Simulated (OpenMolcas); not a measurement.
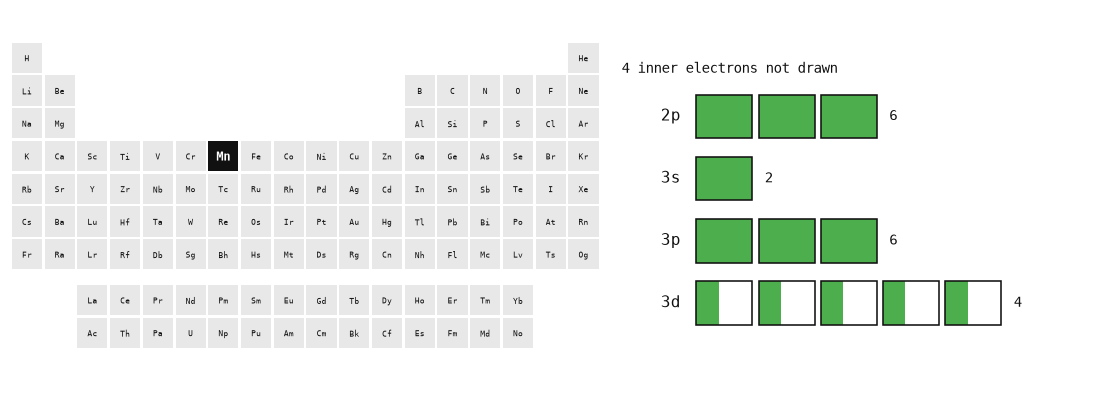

Figure 1. Left, the place of manganese in the periodic table; right, the outer shells of the leading configuration of the lowest level: a box for each of the 2l + 1 orbitals, shaded by the share of the shell that is filled, with the electron count at the right.

Mn³⁺: multiconfigurational calculation

- system: Mn³⁺, among 6 point charges of −1.6 e at 1.8 Å, octahedron (Oh), whose field is part of the energies.
- method: state-averaged SS-CASPT2, IPEA shift 0.25, imaginary shift 0.1 hartree, closed shells 3s 3p correlated, active space 4 electrons in the shell 3d, basis ANO-RCC-VDZP, DKH2 scalar Hamiltonian, spin-orbit coupling by RASSI with atomic mean-field integrals (OpenMolcas)

## The input
```
&GATEWAY
Coord
1

Mn 0.0 0.0 0.0
Basis=ANO-RCC-VDZP
Group=XYZ
NoMove
AngMom=0.0 0.0 0.0
AMFI
XField
3 Angstrom 0
1.800000 0.000000 0.000000 -1.600000
0.000000 1.800000 0.000000 -1.600000
0.000000 0.000000 1.800000 -1.600000
&SEWARD
&RASSCF
FileOrb=start.orb
Symmetry=1
Spin=5
nActEl=4 0 0
Inactive=3 6
Ras2=5 0
CIRoot=5 5 1
SDav=5
CIMx=300
Iter=120 100
PrWF=0.3
OrbListing=Nothing
MaxOrb=0
>>> COPY $Project.JobIph JOB001
&RASSCF
FileOrb=start.orb
Symmetry=1
Spin=3
nActEl=4 0 0
Inactive=3 6
Ras2=5 0
CIRoot=45 45 1
SDav=45
CIMx=300
Iter=120 100
PrWF=0.3
OrbListing=Nothing
MaxOrb=0
>>> COPY $Project.JobIph JOB002
&RASSCF
FileOrb=start.orb
Symmetry=1
Spin=1
nActEl=4 0 0
Inactive=3 6
Ras2=5 0
CIRoot=50 50 1
SDav=50
CIMx=300
Iter=120 100
PrWF=0.3
OrbListing=Nothing
MaxOrb=0
>>> COPY $Project.JobIph JOB003
&RASSI
NrOfJobIphs=3 5 45 50
1 2 3 4 5
1 2 3 4 5 6 7 8 9 10 11 12 13 14 15 16 17 18 19 20 21 22 23 24 25 26 27
28 29 30 31 32 33 34 35 36 37 38 39 40 41 42 43 44 45
1 2 3 4 5 6 7 8 9 10 11 12 13 14 15 16 17 18 19 20 21 22 23 24 25 26 27
28 29 30 31 32 33 34 35 36 37 38 39 40 41 42 43 44 45 46 47 48 49 50
IphNames
JOB001
JOB002
JOB003
EJob
SpinOrbit
DIPRint=1.0
SOCoupling=1000.0
Subsets=2
Property=9
'ANGMOM' 1 'ANGMOM' 2 'ANGMOM' 3 'MLTPL  1' 1 'MLTPL  1' 2 'MLTPL  1' 3
'AMFI' 1 'AMFI' 2 'AMFI' 3
SOProperty=3
'ANGMOM' 1 'ANGMOM' 2 'ANGMOM' 3
>>> COPY JOB001 $Project.JobIph
&CASPT2
Multistate=5 1 2 3 4 5
NoMult
Frozen=2 3
IPEA=0.25
Imaginary=0.1
MaxIter=60
WThr=0.0 0.3 0.05
PrWF=0.5
NoMix
>>> COPY JOB002 $Project.JobIph
&CASPT2
Multistate=45 1 2 3 4 5 6 7 8 9 10 11 12 13 14 15 16 17 18 19 20 21 22
23 24 25 26 27 28 29 30 31 32 33 34 35 36 37 38 39 40 41 42 43 44 45
NoMult
Frozen=2 3
IPEA=0.25
Imaginary=0.1
MaxIter=60
WThr=0.0 0.3 0.05
PrWF=0.5
NoMix
>>> COPY JOB003 $Project.JobIph
&CASPT2
Multistate=50 1 2 3 4 5 6 7 8 9 10 11 12 13 14 15 16 17 18 19 20 21 22
23 24 25 26 27 28 29 30 31 32 33 34 35 36 37 38 39 40 41 42 43 44 45 46
47 48 49 50
NoMult
Frozen=2 3
IPEA=0.25
Imaginary=0.1
MaxIter=60
WThr=0.0 0.3 0.05
PrWF=0.5
NoMix
```

The file start.orb holds starting orbitals from an earlier step. A driver script formed the levels outside the program, from RASSI's spin-orbit matrix and the CASPT2 energies (for multi-state variants, the effective Hamiltonian), averaged over the components of each term or state. The log and the time are those of the CASPT2 step.

Hardware: 1 CPU thread, shared host.

## The program's output (extracts)
```
--- CASPT2 ---
Orbital specifications:
      -----------------------

      Symmetry species                           1   2
                                                ag  au
      Frozen orbitals                            2   3
      Inactive orbitals                          1   3
      Active orbitals                            5   0
      Secondary orbitals                         7  13
      Deleted orbitals                           0   0
      Number of basis functions                 15  19
Type of calculation                        SS-CASPT2
      Fock operator                              state-specific
      IPEA shift                                 0.25
      Real shift                                 0.00
      Imaginary shift                            0.10
      The input orbitals will be transformed to quasi-canonical
Reference energy:       -1163.8869008853
      E2 (Non-variational):      -0.2626410825
      Shift correction:          -0.0000790248
      E2 (Variational):          -0.2627201073
      Total energy:           -1164.1496209926
      Residual norm:              0.0000008260
      Reference weight:           0.95996
      Contributions to the CASPT2 correlation energy
      Active & Virtual Only:         -0.0333591032
      One Inactive Excited:          -0.1276492771
      Two Inactive Excited:          -0.1016327022
Reference energy:       -1163.8869008853
      E2 (Non-variational):      -0.2627092882
      Shift correction:          -0.0000792117
      E2 (Variational):          -0.2627884999
      Total energy:           -1164.1496893852
      Residual norm:              0.0000005386
      Reference weight:           0.95993
      Contributions to the CASPT2 correlation energy
      Active & Virtual Only:         -0.0333586026
      One Inactive Excited:          -0.1277199085
      Two Inactive Excited:          -0.1016307771
::    CASPT2 Root  1     Total energy:  -1164.14962099
::    CASPT2 Root  2     Total energy:  -1164.14968939
::    CASPT2 Root  3     Total energy:  -1164.12562624
::    CASPT2 Root  4     Total energy:  -1164.12562621
::    CASPT2 Root  5     Total energy:  -1164.12562624
--- CASPT2 ---
Orbital specifications:
      -----------------------

      Symmetry species                           1   2
                                                ag  au
      Frozen orbitals                            2   3
      Inactive orbitals                          1   3
      Active orbitals                            5   0
      Secondary orbitals                         7  13
      Deleted orbitals                           0   0
      Number of basis functions                 15  19
Type of calculation                        SS-CASPT2
      Fock operator                              state-specific
      IPEA shift                                 0.25
      Real shift                                 0.00
      Imaginary shift                            0.10
      The input orbitals will be transformed to quasi-canonical
Reference energy:       -1163.7925221551
      E2 (Non-variational):      -0.2675976578
      Shift correction:          -0.0000896698
      E2 (Variational):          -0.2676873275
      Total energy:           -1164.0602094826
      Residual norm:              0.0000002051
      Reference weight:           0.95855
      Contributions to the CASPT2 correlation energy
      Active & Virtual Only:         -0.0360036772
      One Inactive Excited:          -0.1308110868
      Two Inactive Excited:          -0.1007828937
Reference energy:       -1163.7925221551
      E2 (Non-variational):      -0.2674221458
      Shift correction:          -0.0000892003
      E2 (Variational):          -0.2675113461
      Total energy:           -1164.0600335012
      Residual norm:              0.0000002083
      Reference weight:           0.95863
      Contributions to the CASPT2 correlation energy
      Active & Virtual Only:         -0.0359553803
      One Inactive Excited:          -0.1306900724
      Two Inactive Excited:          -0.1007766930
::    CASPT2 Root  1     Total energy:  -1164.06020948
::    CASPT2 Root  2     Total energy:  -1164.06003350
::    CASPT2 Root  3     Total energy:  -1164.06002238
::    CASPT2 Root  4     Total energy:  -1164.04664556
::    CASPT2 Root  5     Total energy:  -1164.04642884
::    CASPT2 Root  6     Total energy:  -1164.04806216
::    CASPT2 Root  7     Total energy:  -1164.04805360
::    CASPT2 Root  8     Total energy:  -1164.04840055
::    CASPT2 Root  9     Total energy:  -1164.04357734
::    CASPT2 Root 10     Total energy:  -1164.04314309
::    CASPT2 Root 11     Total energy:  -1164.04314435
::    CASPT2 Root 12     Total energy:  -1164.04022695
::    CASPT2 Root 13     Total energy:  -1164.03166133
::    CASPT2 Root 14     Total energy:  -1164.02278476
::    CASPT2 Root 15     Total energy:  -1164.02270756
::    CASPT2 Root 16     Total energy:  -1164.02282860
::    CASPT2 Root 17     Total energy:  -1164.01913241
::    CASPT2 Root 18     Total energy:  -1164.01886771
::    CASPT2 Root 19     Total energy:  -1164.01896632
::    CASPT2 Root 20     Total energy:  -1164.01904154
::    CASPT2 Root 21     Total energy:  -1164.01923903
::    CASPT2 Root 22     Total energy:  -1164.01276989
::    CASPT2 Root 23     Total energy:  -1164.01274280
::    CASPT2 Root 24     Total energy:  -1164.01249671
::    CASPT2 Root 25     Total energy:  -1163.99514965
::    CASPT2 Root 26     Total energy:  -1163.99451036
::    CASPT2 Root 27     Total energy:  -1163.99480582
::    CASPT2 Root 28     Total energy:  -1163.99647931
::    CASPT2 Root 29     Total energy:  -1163.99647683
::    CASPT2 Root 30     Total energy:  -1163.99625813
--- CASPT2 ---
Orbital specifications:
      -----------------------

      Symmetry species                           1   2
                                                ag  au
      Frozen orbitals                            2   3
      Inactive orbitals                          1   3
      Active orbitals                            5   0
      Secondary orbitals                         7  13
      Deleted orbitals                           0   0
      Number of basis functions                 15  19
Type of calculation                        SS-CASPT2
      Fock operator                              state-specific
      IPEA shift                                 0.25
      Real shift                                 0.00
      Imaginary shift                            0.10
      The input orbitals will be transformed to quasi-canonical
Reference energy:       -1163.7398227554
      E2 (Non-variational):      -0.2726231626
      Shift correction:          -0.0000915427
      E2 (Variational):          -0.2727147053
      Total energy:           -1164.0125374607
      Residual norm:              0.0000001888
      Reference weight:           0.95753
      Contributions to the CASPT2 correlation energy
      Active & Virtual Only:         -0.0367209246
      One Inactive Excited:          -0.1350503706
      Two Inactive Excited:          -0.1008518675
Reference energy:       -1163.7398227554
      E2 (Non-variational):      -0.2726101471
      Shift correction:          -0.0000913148
      E2 (Variational):          -0.2727014619
      Total energy:           -1164.0125242173
      Residual norm:              0.0000001983
      Reference weight:           0.95755
      Contributions to the CASPT2 correlation energy
      Active & Virtual Only:         -0.0366992920
      One Inactive Excited:          -0.1350638626
      Two Inactive Excited:          -0.1008469925
::    CASPT2 Root  1     Total energy:  -1164.01253746
::    CASPT2 Root  2     Total energy:  -1164.01252422
::    CASPT2 Root  3     Total energy:  -1164.01339437
::    CASPT2 Root  4     Total energy:  -1164.00927691
::    CASPT2 Root  5     Total energy:  -1164.00920186
::    CASPT2 Root  6     Total energy:  -1163.99667468
::    CASPT2 Root  7     Total energy:  -1164.00446702
::    CASPT2 Root  8     Total energy:  -1163.99962461
::    CASPT2 Root  9     Total energy:  -1163.99896416
::    CASPT2 Root 10     Total energy:  -1163.99938175
::    CASPT2 Root 11     Total energy:  -1163.99461063
::    CASPT2 Root 12     Total energy:  -1163.99456859
::    CASPT2 Root 13     Total energy:  -1163.99453235
::    CASPT2 Root 14     Total energy:  -1163.97174079
::    CASPT2 Root 15     Total energy:  -1163.97194404
::    CASPT2 Root 16     Total energy:  -1163.97183987
::    CASPT2 Root 17     Total energy:  -1163.98104134
::    CASPT2 Root 18     Total energy:  -1163.98093864
::    CASPT2 Root 19     Total energy:  -1163.97178697
::    CASPT2 Root 20     Total energy:  -1163.94900551
::    CASPT2 Root 21     Total energy:  -1163.94937525
::    CASPT2 Root 22     Total energy:  -1163.94923487
::    CASPT2 Root 23     Total energy:  -1163.96325585
::    CASPT2 Root 24     Total energy:  -1163.96403513
::    CASPT2 Root 25     Total energy:  -1163.93623190
::    CASPT2 Root 26     Total energy:  -1163.93593658
::    CASPT2 Root 27     Total energy:  -1163.93604747
::    CASPT2 Root 28     Total energy:  -1163.92985168
::    CASPT2 Root 29     Total energy:  -1163.92227646
::    CASPT2 Root 30     Total energy:  -1163.92227983
```

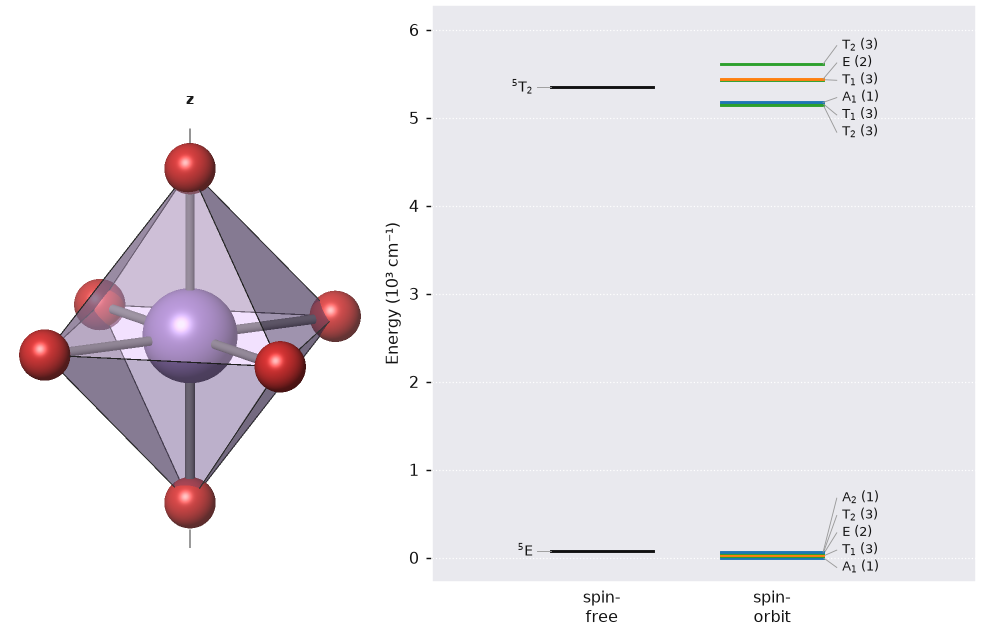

Figure 2. Mn³⁺ (3d⁴) among 6 point charges of −1.6 e at 1.8 Å, arranged as: octahedron (Oh), with its levels. Labels give the representation in O, Td, D4 or D3 as the site allows (double group for half-integer spin) where it could be assigned and, in brackets, the degeneracy; spin-free states, where drawn, share the zero of the spin-orbit levels. The ground level is A₁, non-degenerate, 100 % from states of spin multiplicity 5. The next level lies at 17 cm⁻¹ (T₁). The lowest spin-free state is ⁵E, from the free-ion D term; of the same spin there follows at 5,270 cm⁻¹ (⁵T₂) above it.

## Results in brief

- outcome: converged; degenerate states are split by up to 391 cm⁻¹
- energy of the lowest spin-free term: −1164.14966 hartree
- energy of the lowest spin-orbit level: −1164.14999 hartree
- CASPT2 correlation energy: −0.2628 hartree
- largest spread among components of a term: 391.1 cm⁻¹
- lowest reference weight: 0.944
- wall time: 3.8 s

## Remarks

The components of ³T2, which symmetry makes degenerate, are split by 391 cm⁻¹ in CASPT2, and those of 19 more by over 50 cm⁻¹. This is an artefact; the levels of such states rest on averages and are uncertain by about as much. Caveats: orbital doublet at a regular site, Jahn-Teller distortion not allowed for; point charges lack covalency, field too small at true ligand charges; small active space favours high spin, ground spin may be wrong.
